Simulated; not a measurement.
# A series of single points on Cu₃Pd

System: Cu₃Pd (Pm-3m, 4 atoms in the cell).
Method: Kohn-Sham DFT of a periodic cell, PBEsol, all-electron LAPW, scalar-relativistic, no spin polarisation.

The 5 runs differ only in the geometry, by a strain of the cell at fixed fractional positions. Against run 3, the strain is εxy = η. The structure derives from an entry of the Crystallography Open Database.

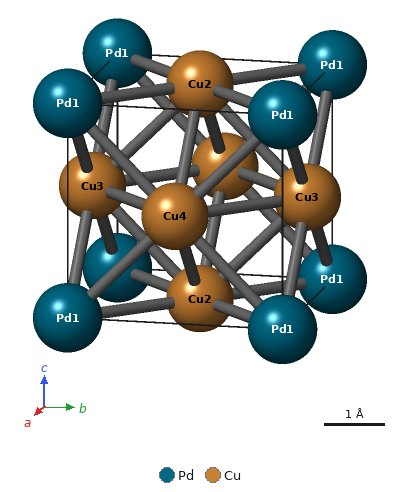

Figure 1. The structure of run 3 (ball-and-stick view of the cell of the calculation, seen slightly off an axis; atoms are numbered from 1 in the order of the input). An atom can appear more than once, as a periodic image.

**Input of run 3**
```yaml
crystal:
  lattice:
    - [3.69, 0.0, 0.0]
    - [0.0, 3.69, 0.0]
    - [0.0, 0.0, 3.69]
  atoms:
    - { symbol: Pd, position: [0.0, 0.0, 0.0] }
    - { symbol: Cu, position: [0.5, 0.5, 0.0] }
    - { symbol: Cu, position: [0.5, 0.0, 0.5] }
    - { symbol: Cu, position: [0.0, 0.5, 0.5] }
kpoints:
  mp_grid: { grid: [7, 7, 7] }
scf:
  occupations: { method: fermi_dirac, width: 0.05 }
hamiltonian:
  xc: pbesol
  pseudopotentials: { kind: all_electron, lapw: { basis_error: 0.002 } }
output:
  forces: true
  stress: true
  eigenvalues: true
```

Command:
```bash
dft run input.yaml --threads 2 --pin off --max-ram 8192MiB --backend cpu --events-out ev --progress --plain --runs-dir out
```

Lattice vectors (Å) and fractional positions of run 3:
```
   3.690000    0.000000    0.000000
   0.000000    3.690000    0.000000
   0.000000    0.000000    3.690000
Pd  0.000000  0.000000  0.000000
Cu  0.500000  0.500000  0.000000
Cu  0.500000  0.000000  0.500000
Cu  0.000000  0.500000  0.500000
```

Run 2 differs from it as follows:
```diff
-    - [3.69, 0.0, 0.0]
-    - [0.0, 3.69, 0.0]
+    - [3.69, -0.0369, 0.0]
+    - [-0.0369, 3.69, 0.0]
```

**Results, with one run withheld**

| run | strain parameter η (%) | free energy per atom, from the lowest run given (meV) | pressure (GPa) |
| --- | --- | --- | --- |
| 1 | −2.0000 | 5.02 | −4.36 |
| 2 | −1.0000 | ? | ? |
| 3 | 0.0000 | 0.00 | −4.65 |
| 4 | 1.0000 | 1.29 | −4.57 |
| 5 | 2.0000 | 5.02 | −4.36 |

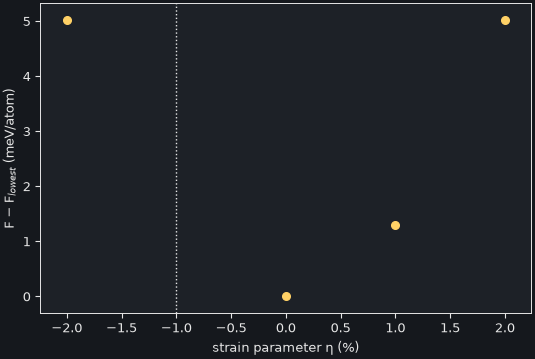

Figure 2. Free energy per atom of the runs given; the dotted line marks run 2.

Fit the runs given and predict run 2.

A quadratic polynomial in the coordinate, fitted to the 4 runs given, misses them by at most 0.02 meV per atom. With x = η − 0.2500, it reads F = 0.094148 + 0.62845 x + 1.2518 x² (meV per atom). At run 2 it gives 1.26 meV per atom, and the run itself gives 1.29. The fit has its minimum at η = −0.0010 %.

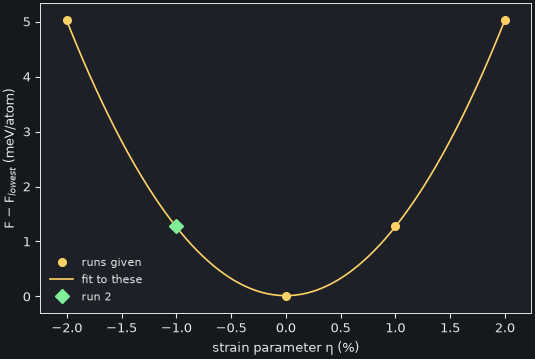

Figure 3. The fit and the withheld run.

**Output, shortened to warnings, some set-up lines, iterations and results (run 2)**
```
Basis set: ecut = 275.7813482532445 eV, 489 PW (Γ), exchange–correlation at level 2
Symmetry: 8 space group operations
k-points: 64 of 343
Initial density: superposition of atomic densities (chi_scale 0.1, normalization cell, long waves kept (reshape's long-wave potential 0.00 eV rms))
[...]
SCF iter   1: F=—  HF=-272238.641593 eV  |F-HF|=—  |Δ(HF+E_count)|=         —  Δρ=7.05e-2  dr2=3.07e0  ethr=3.61e-3  ⟨swp⟩=2.0  Hψ=22209  notcnv=0
SCF iter   2: F=—  HF=-272238.217652 eV  |F-HF|=—  |Δ(HF+E_count)|=   4.24e-1  Δρ=2.09e-2  dr2=1.85e-1  ethr=2.17e-4  ⟨swp⟩=2.0  Hψ=16638  notcnv=0  defer=1
SCF iter   3: F=—  HF=-272234.656566 eV  |F-HF|=—  |Δ(HF+E_count)|=    3.56e0  Δρ=1.37e-2  dr2=6.91e-2  ethr=2.17e-4  ⟨swp⟩=3.0  Hψ=11142  notcnv=0
SCF iter   4: F=—  HF=-272234.586688 eV  |F-HF|=—  |Δ(HF+E_count)|=   6.99e-2  Δρ=1.31e-2  dr2=1.30e-1  ethr=8.13e-5  ⟨swp⟩=2.0  Hψ=9633  notcnv=0
SCF iter   5: F=—  HF=-272234.552968 eV  |F-HF|=—  |Δ(HF+E_count)|=   3.37e-2  Δρ=8.30e-3  dr2=5.03e-2  ethr=8.13e-5  ⟨swp⟩=2.0  Hψ=9040  notcnv=0
[... 5 lines ...]
SCF iter  11: F=—  HF=-272234.543055 eV  |F-HF|=—  |Δ(HF+E_count)|=   3.94e-6  Δρ=6.45e-5  dr2=3.28e-6  ethr=3.59e-8  ⟨swp⟩=2.0  Hψ=9360  notcnv=0
SCF iter  12: F=—  HF=-272234.543051 eV  |F-HF|=—  |Δ(HF+E_count)|=   4.05e-6  Δρ=2.70e-5  dr2=3.86e-7  ethr=3.85e-9  ⟨swp⟩=2.0  Hψ=9360  notcnv=0
SCF iter  13: F=—  HF=-272234.543051 eV  |F-HF|=—  |Δ(HF+E_count)|=   2.02e-7  Δρ=9.87e-6  dr2=4.66e-8  ethr=4.54e-10  ⟨swp⟩=2.0  Hψ=9360  notcnv=0
SCF iter  14: F=-272234.543051 eV  HF=-272234.543051 eV  |F-HF|=2.68e-9  |Δ(HF+E_count)|=   3.25e-8  Δρ=1.84e-6  dr2=2.19e-9  ethr=5.49e-11  ⟨swp⟩=2.0  Hψ=9360  notcnv=0
SCF 1 converged in 14 iterations: F = -272234.543051 eV  dr2 = 2.19e-9
SCF converged after 14 iterations
Free energy (F): -272234.543051 eV
Harris-Foulkes:  -272234.543051 eV  (|F-HF|=2.68e-9)
Internal energy: -272234.530912 eV  (E = F + TS)
E sigma→0 (E₀):  -272234.536982 eV
Entropy (-TS):   -0.012139 eV (-3.035 meV/atom)
Fermi energy:    17.710553 eV
--- Per-component energies (eV) ---
  E_band       = -4242.351146
  E_kinetic    = 280511.102930
  E_xc         = -9266.082092
  E_electrostatic = -543479.551750  (all electrons and nuclei)
  E_smearing   = -0.012139  (= −TS)
  E_closure    = 0.000000  (closes the sum)
  E_atoms      = -272216.727373  (free atoms, spherical and without spin; not in F)
  Σ components = -272234.543051   (vs F -272234.543051, Δ=0.00e0)
  Basis errors (estimates in eV, not in F): energy 4.3e-4 per atom: plane waves 4.1e-4 (2.2e-4 summed), levels above the bands 6.4e-113, relativity 1.4e-8, radial functions 2.6e-5, core shells 2.5e-7; eigenvalues (radial functions only) 2.0e-6; not estimated: angular momenta, meshes, grids; target …
--- Forces (eV/Å), atoms counted from 1 ---
  atom   1  Pd    -0.00000000    -0.00000000     0.00000000
  atom   2  Cu     0.00000000     0.00000000     0.00000000
  atom   3  Cu     0.00000000     0.00000000     0.00000000
  atom   4  Cu     0.00000000     0.00000000     0.00000000
  max |Σ_I F_I| component: 3.16e-30 eV/Å
--- Stress (GPa, compression-positive) ---
       -4.511751       1.649329       0.000000
        1.649329      -4.511751       0.000000
        0.000000       0.000000      -4.696475
  P = ⅓ Tr σ = -4.5733 GPa (-45.733 kbar)
```

Cost: 5 timed runs behind this (PBEsol single point; inputs of 4 atoms) took 5 to 17 s of wall time each (median 17 s), on 2 threads of Intel Xeon 6975P-C (Granite Rapids). The hosts were shared, so the times are rough. The program was a development build.
